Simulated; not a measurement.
**Mg3Sc (Pm-3m): charge-density difference against the sublattices in Python**

Aim: a charge-density difference against the sublattices, for Mg3Sc (Pm-3m), run from a script.

Computed with an electronic-structure code, driven from Python. Level of theory: DFT LDA, plane waves, PAW.

## 1. Starting point

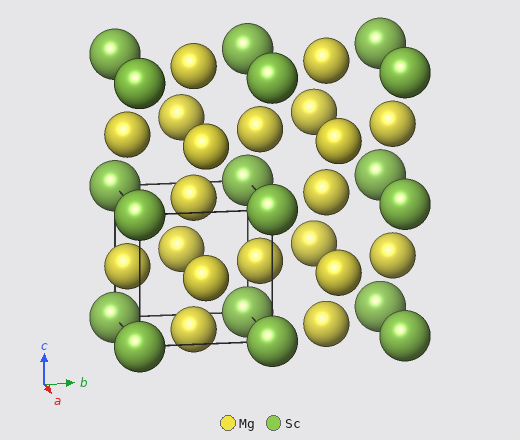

The structure that the script starts from, seen slightly off an axis (magnesium yellow, scandium green). 1×2×2 cells are drawn. Atoms on cell faces are repeated.

The script holds or builds the structure itself.

## 2. Script

The input, mg3sc_drho.py:

```python
# -*- coding: utf-8 -*-
"""Density difference of Mg3Sc against its sublattices."""

from dataclasses import dataclass

import dft as az
import numpy as np


@dataclass
class RunConfig:
    filling: str = "fermi_dirac"
    width_ev: float = 0.02
    mixing_beta: float = 0.7
    ecut: int = 460
    kmesh: tuple[int, ...] = (5, 5, 5)


settings = RunConfig()

vectors0 = np.array([
    [4.513144, 0.0, 0.0],
    [0.0, 4.513144, 0.0],
    [0.0, 0.0, 4.513144],
])
sites = [
    ("Mg", (0.5, 0.5, 0.0)),
    ("Mg", (0.5, 0.0, 0.5)),
    ("Mg", (0.0, 0.5, 0.5)),
    ("Sc", (0.0, 0.0, 0.0)),
]


def on_lattice(cell):
    crystal = az.Crystal(lattice=az.Lattice.of(cell))
    for symbol, position in sites:
        crystal = crystal.atom(symbol, position)
    return crystal


def main():
    # same cell, cutoff and mesh for the crystal and its parts
    def solve(crystal):
        return (
            crystal.calculation()
            .occupations(settings.filling, width=settings.width_ev)
            .mixing("anderson", beta=settings.mixing_beta)
            .functional(az.Functional.LDA)
            .basis(settings.ecut, grid_basis="typed")
            .kpoints(*settings.kmesh)
            .density()
            .run(threads=1)
        )


    whole = solve(on_lattice(vectors0))
    difference = whole.density().channels[0].density_e_per_ang3.copy()
    binding = whole.report["free_energy_ev"]
    for element in ["Mg", "Sc"]:
        part = az.Crystal(lattice=az.Lattice.of(vectors0))
        for symbol, position in sites:
            if symbol == element:
                part = part.atom(symbol, position)
        alone = solve(part)
        difference -= alone.density().channels[0].density_e_per_ang3
        binding -= alone.report["free_energy_ev"]
        print(f"{element} sublattice: {alone.report['n_electrons']:g} electrons, {alone.report['n_iterations']} iterations")

    voxel = abs(np.linalg.det(vectors0)) / difference.size
    print(f"energy of the crystal less its unpolarised sublattices: {binding / len(sites):.4f} eV/atom")
    print(f"net charge of the difference {difference.sum() * voxel:.5f} e, charge rearranged {0.5 * np.abs(difference).sum() * voxel:.3f} e")
    print(f"extremes {difference.min():.4f} and {difference.max():.4f} e/A^3")
    for (symbol, position) in sites:
        index = tuple(int(round(p * n)) % n for p, n in zip(position, difference.shape))
        print(f"  change of the pseudo-density at the grid point nearest {symbol}: {difference[index]:+.4f} e/A^3")


if __name__ == "__main__":
    main()
```

## 3. What the engine is handed

The engine receives this input (first run):

```yaml
crystal:
  lattice:
    - [4.513144, 0.0, 0.0]
    - [0.0, 4.513144, 0.0]
    - [0.0, 0.0, 4.513144]
  atoms:
    - { symbol: Mg, position: [0.5, 0.5, 0.0] }
    - { symbol: Mg, position: [0.5, 0.0, 0.5] }
    - { symbol: Mg, position: [0.0, 0.5, 0.5] }
    - { symbol: Sc, position: [0.0, 0.0, 0.0] }
basis:
  ecutwfc: 460.0
  fft_grid_basis: typed
kpoints:
  mp_grid:
    grid: [5, 5, 5]
hamiltonian:
  xc: lda
scf:
  mixing:
    algorithm: anderson
    beta: 0.7
  occupations:
    method: fermi_dirac
    width: 0.02
output:
  write_density: true
```

## 4. The run

Started as:

```sh
python mg3sc_drho.py
```

What it wrote:

```text
Mg sublattice: 30 electrons, 6 iterations
Sc sublattice: 11 electrons, 6 iterations
energy of the crystal less its unpolarised sublattices: -1.2396 eV/atom
net charge of the difference 0.00000 e, charge rearranged 0.394 e
extremes -0.0622 and 0.0169 e/A^3
  change of the pseudo-density at the grid point nearest Mg: -0.0170 e/A^3
  change of the pseudo-density at the grid point nearest Mg: -0.0170 e/A^3
  change of the pseudo-density at the grid point nearest Mg: -0.0170 e/A^3
  change of the pseudo-density at the grid point nearest Sc: -0.0554 e/A^3
```

It took 3 s on 1 thread of Arm Neoverse V1, shared host; peak memory 0.37 GiB.

## 5. What changed from run to run

The engine's inputs for the other runs:

Run 2, against run 1:

```diff
@@ -10 +9,0 @@
-    - { symbol: Sc, position: [0.0, 0.0, 0.0] }
```

Run 3, against run 1:

```diff
@@ -7,3 +6,0 @@
-    - { symbol: Mg, position: [0.5, 0.5, 0.0] }
-    - { symbol: Mg, position: [0.5, 0.0, 0.5] }
-    - { symbol: Mg, position: [0.0, 0.5, 0.5] }
```

## 6. The engine's runs

From the records of these 3 runs:

```csv
run,system,energy (eV/atom),volume (Å³/atom),SCF cycles,CPU time (s)
1,Mg3Sc (4 atoms),-1948.4838,22.98,7,1.1
2,Mg (3 atoms),-1901.2117,30.64,6,0.68
3,Sc (1 atom),-2085.3415,91.93,6,0.49
```

Energies are free energies F = E - TS of the smeared occupations. Totals carry meaning only in balanced differences at one level of theory.

## 7. Summary of results

| quantity | value |
| --- | --- |
| crystal less its sublattices | -1.2396 eV/atom |
| runs compared | 3 |

In words: All 3 runs converged (6 to 7 cycles). For a metal this k-point mesh is coarse: on a finer one energies can move by several to tens of meV an atom and pressures by half a GPa or more, differences at one mesh by less. Grid values close to the nuclei reflect the PAW or pseudopotential construction, not the all-electron fields. This cell is a computed structure, which may not be the phase found in nature. Charge moved counts every rearrangement, bonding and polarisation too, and is no transfer between atoms; the bare sublattices are artificial references.
